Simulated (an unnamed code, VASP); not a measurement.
# Cross-check of CsI between VASP and the unnamed code

One calculation is typed for both programs; each brings its own data sets and cutoff. How far apart do they land? The cell comes out of the VASP series on this material, whose earlier steps may have relaxed, scaled or displaced it; both programs get it as it stands.

Program: the unnamed code. Level of theory: plane waves, with VASP 6.6.1 beside it; relaxation of cell and atoms at LDA. Results are calculated unless marked as measured.

### 1. Starting point

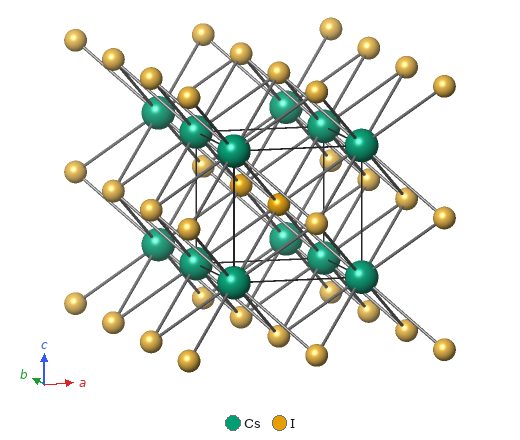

The starting structure, seen slightly off an axis (caesium teal, iodine orange). 1×2×1 cells are drawn. Some periodic images of atoms are drawn too.

Structure file:

```cif
data_structure
_symmetry_space_group_name_H-M 'P 1'
_symmetry_Int_Tables_number 1
_cell_length_a 4.4073
_cell_length_b 4.4073
_cell_length_c 4.4073
_cell_angle_alpha 90.000
_cell_angle_beta 90.000
_cell_angle_gamma 90.000
_cell_volume 85.61
loop_
_atom_site_label
_atom_site_type_symbol
_atom_site_fract_x
_atom_site_fract_y
_atom_site_fract_z
_atom_site_occupancy
Cs1 Cs 0.00000 0.00000 0.00000 1
I2 I 0.50000 0.50000 0.50000 1
```

### 2. VASP: relaxation of cell and atoms, LDA

The relaxed volume is the usual yardstick between codes: its relative difference is about their pressure difference at one cell divided by the bulk modulus.

Lines of VASP's logs that name or quote its potential files are left out.

File INCAR:

```
SYSTEM = CsI
PREC = Accurate
ENCUT = 450
EDIFF = 1E-06
NELM = 100
ISMEAR = 0
SIGMA = 0.03
LREAL = .FALSE.
ALGO = Normal
GGA = CA
NBANDS = 14
LORBIT = 11
LWAVE = .FALSE.
LCHARG = .FALSE.
KPAR = 4
IBRION = 2
NSW = 50
ISIF = 3
EDIFFG = -0.01
```

File POSCAR:

```
CsI
1.0
    4.4073153893      0.0000000000      0.0000000000
    0.0000000000      4.4073153893      0.0000000000
    0.0000000000      0.0000000000      4.4073153893
Cs I
1 1
Direct
    0.0000000000      0.0000000000      0.0000000000
    0.5000000000      0.5000000000      0.5000000000
```

File KPOINTS:

```
Automatic mesh
0
Gamma
6 6 6
0 0 0
```

Potentials, in the order of the species: Cs_sv and I (LDA family, release 64).

Command:

```sh
mpirun -np 4 vasp_std
```

Numbers of over 12 decimals in the logs are rounded to 6 here.

The program printed:

```text
[banner, memory and clock lines left out]
running    4 mpi-ranks, on    1 nodes
 distrk:  each k-point on    1 cores,    4 groups
 distr:  one band on    1 cores,    1 groups

 POSCAR found type information on POSCAR CsI
 POSCAR found :  2 types and       2 ions
 LDA part: xc-table for (Slater(with rela. corr.)+CA(PZ))
 , standard interpolation
 POSCAR, INCAR and KPOINTS ok, starting setup
 FFT: planning ... GRIDC
 FFT: planning ... GRID_SOFT
 FFT: planning ... GRID
 WAVECAR not read
 entering main loop
       N       E                     dE             d eps       ncg     rms          rms(c)
DAV:   1     0.790294576036E+02    0.79029E+02   -0.59066E+03   560   0.862E+02
DAV:   2    -0.135730774199E+00   -0.79165E+02   -0.73777E+02   804   0.143E+02
DAV:   3    -0.623766188375E+01   -0.61019E+01   -0.60792E+01   752   0.444E+01
DAV:   4    -0.631805703942E+01   -0.80395E-01   -0.80387E-01   690   0.611E+00
DAV:   5    -0.631871973283E+01   -0.66269E-03   -0.66265E-03   758   0.518E-01    0.170E+00
DAV:   6    -0.621367754976E+01    0.10504E+00   -0.84460E-02   656   0.159E+00    0.119E+00
DAV:   7    -0.618778740011E+01    0.25890E-01   -0.69781E-02   698   0.140E+00    0.473E-01
DAV:   8    -0.618731628739E+01    0.47111E-03   -0.75120E-03   572   0.468E-01    0.103E-01
DAV:   9    -0.618720568234E+01    0.11061E-03   -0.24525E-04   742   0.118E-01    0.516E-02
DAV:  10    -0.618722300868E+01   -0.17326E-04   -0.12610E-04   674   0.498E-02    0.205E-02
DAV:  11    -0.618721609087E+01    0.69178E-05   -0.48400E-05   662   0.373E-02    0.447E-03
DAV:  12    -0.618721493351E+01    0.11574E-05   -0.31244E-06   636   0.115E-02    0.126E-03
DAV:  13    -0.618721493061E+01    0.29054E-08   -0.49223E-07   322   0.370E-03
   1 F= -.61872149E+01 E0= -.61872149E+01  d E =-.618721E+01
 curvature:   0.00 expect dE= 0.000E+00 dE for cont linesearch  0.000E+00
 trial: gam= 0.00000 g(F)=  0.000E+00 g(S)=  0.593E-06 ort = 0.000E+00 (trialstep = 0.100E+01)
 search vector abs. value=  0.593E-06
 reached required accuracy - stopping structural energy minimisation
```

Parts of OUTCAR (step 2):

```text
ion  position               nearest neighbor table
   1  0.000  0.000  0.000-
   2  0.500  0.500  0.500-

  LATTYP: Found a simple cubic cell.
 ALAT       =     4.4073153893

 Subroutine GETGRP returns: Found 48 space group operations
 (whereof 48 operations were pure point group operations)

The static configuration has the point symmetry O_h .

 Found     20 irreducible k-points:

   k-points           NKPTS =     20   k-points in BZ     NKDIM =     20   number of bands    NBANDS=     14

   dimension x,y,z NGX =    30 NGY =   30 NGZ =   30
   dimension x,y,z NGXF=    60 NGYF=   60 NGZF=   60

   ENCUT  =  450.0 eV  33.07 Ry    5.75 a.u.   7.62  7.62  7.62*2*pi/ulx,y,z

   NELECT =      16.0000    total number of electrons

 k-points in reciprocal lattice and weights: Automatic mesh
   0.00000000  0.00000000  0.00000000       0.005
   0.16666667  0.00000000  0.00000000       0.028
   0.33333333  0.00000000  0.00000000       0.028
   0.50000000  0.00000000  0.00000000       0.014
   0.16666667  0.16666667  0.00000000       0.056
   0.33333333  0.16666667  0.00000000       0.111
   0.50000000  0.16666667  0.00000000       0.056
   0.33333333  0.33333333  0.00000000       0.056
   0.50000000  0.33333333  0.00000000       0.056
[...]
0.50000000  0.50000000  0.33333333       0.028
   0.50000000  0.50000000  0.50000000       0.005

 average (electrostatic) potential at core
       1 -47.3175       2 -93.2123

 E-fermi :   1.5222

 k-point     1 :       0.0000    0.0000    0.0000
  band No.  band energies     occupation
    ...
      4      -5.5666      2.00000
      5      -5.5666      2.00000
      6       1.2881      2.00000
      7       1.2881      2.00000
      8       1.2881      2.00000
      9       5.1289      0.00000
     10       5.1289      0.00000
     11       5.2802      0.00000
     12       9.2523      0.00000
     13       9.2523      0.00000
    ...

 k-point     2 :       0.1667    0.0000    0.0000
  band No.  band energies     occupation
    ...
      4      -5.5414      2.00000
      5      -5.5414      2.00000
      6       0.6845      2.00000
      7       1.2251      2.00000
      8       1.2251      2.00000
      9       5.3105      0.00000
     10       5.7293      0.00000
     11       6.0866      0.00000
     12       9.1547      0.00000
     13       9.1547      0.00000
    ...

 k-point     3 :       0.3333    0.0000    0.0000
  band No.  band energies     occupation
    ...
      4      -5.4897      2.00000
      5      -5.4897      2.00000
      6      -0.1911      2.00000
      7       1.0951      2.00000
      8       1.0951      2.00000
      9       5.8133      0.00000
     10       7.1062      0.00000
     11       7.5694      0.00000
     12       8.7616      0.00000
     13       9.2152      0.00000
    ...

  Total        0.0028631      0.0028631      0.0028631      0.0000000      0.0000000      0.0000000
  in kB        0.0535824      0.0535824      0.0535824      0.0000000      0.0000000      0.0000000
  external PRESSURE =       0.0535824 kB  Pullay stress =       0.0000000 kB

  energy-cutoff  :      450.00
  volume of cell :       85.61
      direct lattice vectors                 reciprocal lattice vectors
     4.407315389  0.000000000  0.000000000     0.226895493  0.000000000  0.000000000
     0.000000000  4.407315389  0.000000000     0.000000000  0.226895493  0.000000000
     0.000000000  0.000000000  4.407315389     0.000000000  0.000000000  0.226895493

 POSITION                                       TOTAL-FORCE (eV/Angst)
 -----------------------------------------------------------------------------------
      0.00000      0.00000      0.00000         0.000000      0.000000      0.000000
      2.20366      2.20366      2.20366         0.000000      0.000000      0.000000
 -----------------------------------------------------------------------------------
    total drift:                                0.000000     -0.000000     -0.000000

  FREE ENERGIE OF THE ION-ELECTRON SYSTEM (eV)
  ---------------------------------------------------
  free  energy   TOTEN  =        -6.1872149306 eV

  energy  without entropy=       -6.1872149306  energy(sigma->0) =       -6.18721493

 reached required accuracy - stopping structural energy minimisation

 total charge
# of ion       s       p       d       tot
------------------------------------------
    1        1.835   4.676   0.042   6.554
    2        1.501   2.838   0.003   4.343
--------------------------------------------------
tot          3.336   7.514   0.046  10.896

[... 3 further parts left out ...]
```

CONTCAR:

```
CsI
   1.00000000000000
     4.4073153892999999    0.0000000000000000    0.0000000000000000
     0.0000000000000000    4.4073153892999999    0.0000000000000000
     0.0000000000000000    0.0000000000000000    4.4073153892999999
  Cs              I
     1     1
Direct
     0.0000000000000000    0.0000000000000000    0.0000000000000000
     0.5000000000000000    0.5000000000000000    0.5000000000000000
```

### 3. The unnamed code: relaxation of cell and atoms, LDA

The unnamed code runs on its default PAW (the set named soft_2) files.

The same cell, functional (in two slightly different forms), mesh and smearing now go to the unnamed code, which takes its cutoff from its data sets.

File input.yaml:

```yaml
crystal:
  lattice:
    - [4.4073153893, 0.0, 0.0]
    - [0.0, 4.4073153893, 0.0]
    - [0.0, 0.0, 4.4073153893]
  atoms:
    - { symbol: Cs, position: [0.0, 0.0, 0.0] }
    - { symbol: I, position: [0.5, 0.5, 0.5] }
hamiltonian:
  xc: lda
  pseudopotentials: { kind: paw }
kpoints:
  mp_grid: { grid: [6, 6, 6] }
scf:
  occupations: { method: gaussian, width: 0.03 }
relax:
  f_tol: 0.01
  max_steps: 60
  cell: { stress_tol: 0.05 }
output:
  forces: true
  stress: true
  write_density: true
  write_potential: true
  elf: true
  volumetric_format: npy
```

Command:

```sh
dft run input.yaml --threads 4 --pin off --max-ram 9216MiB --backend cpu --events-out ev --progress --plain --runs-dir out
```

The program printed:

```text
Engine: dft, aarch64-unknown-linux-gnu
Pseudopotentials: kind: paw
Pseudopotential: Cs, paw, valence charge 9, recommended cutoff 420 eV (normal), Cs.paw
Pseudopotential: I, paw, valence charge 17, recommended cutoff 420 eV (normal), I.paw
Functional definition: SPW92
  exchange = slater_x
  correlation = pw_c
Crystal: 2 atoms, lattice volume = 85.610 Å³
Basis set: ecut = 420 eV, 1743 PW (Γ)
Bands: 17, of which v1, the nominal top of the filled ones, is band 13 counted from 1 (12 counted from 0)
Symmetry: 48 space group operations
Space group: Pm-3m (ITA 221), of the structure as read, at distance tolerance 4.4e-5 Å
k-points: 20 of 216
Non-local potential: Cs, projectors of the file, l = 0: 3, l = 1: 2, l = 2: 2, l = 3: 2
Non-local potential: I, projectors of the file, l = 0: 2, l = 1: 2, l = 2: 2, l = 3: 2
PAW form: soft (Blöchl's): semilocal exchange-correlation on the pseudo side does not see the compensation charge
PAW frozen core: Cs, regenerated for the run's functional, and the local potential with it (the file was generated under x = pbe(κ = 0.804, μ = 0.219515), c = pbe(β = 0.066725))
PAW frozen core: I, regenerated for the run's functional, and the local potential with it (the file was generated under x = pbe(κ = 0.804, μ = 0.219515), c = pbe(β = 0.066725))
PAW one-centre angular grid: Cs, 194 points (default); XC on 64 Gauss nodes
PAW one-centre angular grid: I, 590 points (default); XC on 64 Gauss nodes
Initial density: superposition of atomic densities (neutral atoms: chi_scale 0, normalization atom), corrected by the library's trained network
Initial wavefunctions: pseudopotential atomic-orbital guess
Functional: x = slater, c = lda
SCF iter   1: F=—  HF=-12863.905415 eV  |F-HF|=—  |Δ(HF+E_count)|=         —  Δρ=3.75e-3  dr2=5.99e-3  ethr=1.77e-3  ⟨swp⟩=7.6  Hψ=1997  notcnv=0
preconditioner: auto → Resta (q_TF=auto, 2.237 Å⁻¹)  ε∞=2.9  [insulator: Δε(μ)=3.784 eV  Ē_g=10.859 eV  σ=0.030 eV  W_gap=1.00  n_scr=18 (ndim 8)  ℏωp=15.0 eV  f_vac=0.001  D(μ)=0.00/eV (n_scr^D=0)  ε∞_Penn≈2.9]
SCF iter   2: F=—  HF=-12863.904333 eV  |F-HF|=—  |Δ(HF+E_count)|=   1.08e-3  Δρ=2.04e-3  dr2=1.98e-3  ethr=2.30e-5  ⟨swp⟩=2.2  Hψ=700  notcnv=0
SCF iter   3: F=—  HF=-12863.904339 eV  |F-HF|=—  |Δ(HF+E_count)|=   6.39e-6  Δρ=2.20e-4  dr2=4.27e-5  ethr=7.63e-6  ⟨swp⟩=2.5  Hψ=580  notcnv=0
SCF iter   4: F=—  HF=-12863.904342 eV  |F-HF|=—  |Δ(HF+E_count)|=   2.74e-6  Δρ=1.04e-4  dr2=1.64e-5  ethr=1.64e-7  ⟨swp⟩=2.0  Hψ=600  notcnv=0
SCF iter   5: F=—  HF=-12863.904333 eV  |F-HF|=—  |Δ(HF+E_count)|=   9.17e-6  Δρ=2.35e-5  dr2=7.52e-7  ethr=6.30e-8  ⟨swp⟩=2.0  Hψ=600  notcnv=0
SCF iter   6: F=-12863.904333 eV  HF=-12863.904333 eV  |F-HF|=1.07e-7  |Δ(HF+E_count)|=   1.73e-8  Δρ=8.01e-6  dr2=9.65e-8  ethr=3.85e-10  ⟨swp⟩=9.3  Hψ=2209  notcnv=0
SCF 1 converged in 6 iterations: F = -12863.904333 eV  dr2 = 9.65e-8
  Residual-converged pass: ⟨swp⟩=1.1  Hψ=421  notcnv=0  max |occ|·‖R‖ = 7.1e-9 eV (tolerance 1.0e-8 eV)  dr2=9.65e-8  dr2_onsite=3.16e-8  max |Δocc| = 0.0e0
  greatest PAW one-centre occupation: 1.000 electrons in one spin orbital (limit 2), on the I atom at site 1 (counted from 0), in its partial waves of l = 2
relax step   1: F+E_penalty+E_count = -12863.90433266 eV  Δ(F+E_penalty+E_count) = +0.000e0 eV  max|allowed force component| = 2.120e-29 eV/Å  Δτ_max = 0.0000 Å  P = -0.069 GPa  Ω = 85.610 Å³  (6 SCF iters, dr2 threshold 1.00e-7 eV, accepted)
[...]
relax step   2: F+E_penalty+E_count = -12863.90439974 eV  Δ(F+E_penalty+E_count) = -6.708e-5 eV  max|allowed force component| = 9.647e-30 eV/Å  Δτ_max = 0.0000 Å  P = -0.037 GPa  Ω = 85.450 Å³  energy of the carried Pulay correction = +1.441e-5 eV  (4 SCF iters, dr2 threshold 1.18e-8 eV, accepted)
[...]
relax step   3: F+E_penalty+E_count = -12863.90439710 eV  Δ(F+E_penalty+E_count) = +2.645e-6 eV  max|allowed force component| = 3.320e-30 eV/Å  Δτ_max = 0.0000 Å  P = -0.037 GPa  Ω = 85.450 Å³  stress off target by 3.71e-2 GPa  SCF on the basis re-selected at this cell (its energy is not comparable with the rows above)  (4 SCF iters)
basis re-selected at this cell: Δ(F+E_penalty+E_count) = +2.645e-6 eV, ΔP = +0.000 GPa vs the last step (what re-selecting the basis moved, of the pressure what is left beyond the Pulay correction that the steps carried, after the strain that the cell walked since its last selection, with what the two solves' SCF thresholds leave and, on support functions, any second-order correction that the steps lacked; it is no m [...]
SCF converged after 4 iterations
Free energy (F): -12863.904397 eV
Harris-Foulkes:  -12863.904397 eV  (|F-HF|=3.64e-12)
Internal energy: -12863.904397 eV  (E = F + TS)
E sigma→0 (E₀):  -12863.904397 eV
Fermi energy:    6.654857 eV
--- Per-component energies (eV) ---
  E_band       = -415.185828
  E_kinetic    = 333.806093
  E_local      = -2332.860400  (includes V_loc(G=0)·N_el)
  E_nonlocal   = -52.574432
  E_hartree    = 1168.690582
  E_xc         = -301.336279
  E_vxc        = -256.903666  (∫ρ·V_xc dr)
  E_paw        = -9563.526114  (= ΣΔE_a)
  E_vpaw       = -444.034550  (= ΣTr[D̂ρ^β])
  E_aug_tail   = 0.000064  (compensation charges beyond the density's cutoff)
  E_ewald      = -2117.155682
  E_core_change = 1.051771  (= ΣΔE_core)
  E_smearing   = -0.000000  (= −TS)
  E_closure    = 0.000000  (closes the sum)
  Σ components = -12863.904397   (vs F -12863.904397, Δ=0.00e0)
--- Forces (eV/Å), atoms counted from 1 ---
  atom   1  Cs     0.00000000     0.00000000     0.00000000
  atom   2  I     -0.00000000    -0.00000000    -0.00000000
  max |Σ_I F_I| component: 6.26e-30 eV/Å
--- Stress (GPa, compression-positive) ---
       -0.037077      -0.000000      -0.000000
       -0.000000      -0.037077      -0.000000
       -0.000000      -0.000000      -0.037077
  P = ⅓ Tr σ = -0.0371 GPa (-0.371 kbar)
--- Band table (eV; the first three rows and the last of 20) ---
  k-point 0: bands = [... 9 lower, -2.1487, 4.6926, 4.6926, 4.6926, 8.5590, 8.5590, 8.6818, 12.7104]
  k-point 1: bands = [... 9 lower, -2.1234, 4.0904, 4.6313, 4.6313, 8.7387, 9.1493, 9.4942, 12.5861]
  k-point 2: bands = [... 9 lower, -2.0715, 3.2167, 4.5045, 4.5045, 9.2389, 10.5213, 10.9815, 12.0718]
  k-point 19: bands = [... 9 lower, -2.5021, 3.1212, 3.1212, 3.1212, 12.1176, 12.1176, 12.1176, 13.0494]
--- Relaxed structure (2 steps of the walk, 2 accepted, 1 SCFs on fresh bases) ---
  F+E_penalty+E_count = -12863.90439710 eV   max|allowed force component| = 3.320e-30 eV/Å   (the final SCF, on the basis selected at the relaxed cell)
  cell:  # Å, volume = 85.4496 Å³
    - [4.404568, 0, 0]
    - [0, 4.404568, 0]
    - [0, 0, 4.404568]
  atoms:
    - { symbol: Cs, position: [0, 0, 0] }
    - { symbol: I, position: [0.5, 0.5, 0.5] }
```

Elapsed: 1.4 s, on 4 threads of Arm Neoverse V2, shared host; peak memory 0.38 GiB; 4.5 s of CPU time.

### 4. Comparison

Known differences besides the PAW data sets themselves: the two LDA forms differ slightly; both relaxations stop at a tolerance, which leaves soft axes loose, and VASP keeps its plane-wave basis; the data sets hold 26 valence electrons in the unnamed code (default PAW (the set named soft_2) files) and 16 in VASP; the cutoff is 420 eV in the unnamed code and 450 eV in VASP; the unnamed code makes its cores anew for this functional, VASP keeps those of its LDA data sets; the unnamed code adds a Pulay correction to the stress that steers its cell, VASP none. Total energies have different zeros and are not compared.

Compared:

```
                                         quantity  unnamed  VASP  difference
                                      volume (Å³)   85.45  85.61     -0.19 %
edge a after relaxation, in the typed setting (Å)   4.405  4.407     -0.06 %
```

The walks stopped with -0.04 GPa left in the unnamed code and 0.01 GPa in VASP; each walk ends within a tolerance, so the volume difference is uncertain by about these residues over the bulk modulus, most in soft cells.

### 5. What came out

| Quantity | Value |
| --- | --- |
| difference in volume (relaxation of cell and atoms, LDA) | -0.19 % |

What this shows: The difference in volume is -0.19 % (relaxation of cell and atoms, LDA), within the 1.2 % picked in this series as the mark of a large difference, as far as the stopping tolerances let one tell. How closely two codes agree says nothing of how well the functional describes the real material.

[Lines on the potential files, build, host, timing and source positions are cut from VASP's logs without a mark.]

[Logs are printed without paths, hosts, clocks, repeated set-up lines and the standing remarks that a program may print on its own settings, such as how far it seeks lower states.]

[Hosts, paths, dates, database ids (printed as entryN), source tags and the programs' standing remarks are cut or masked in the printed files.]
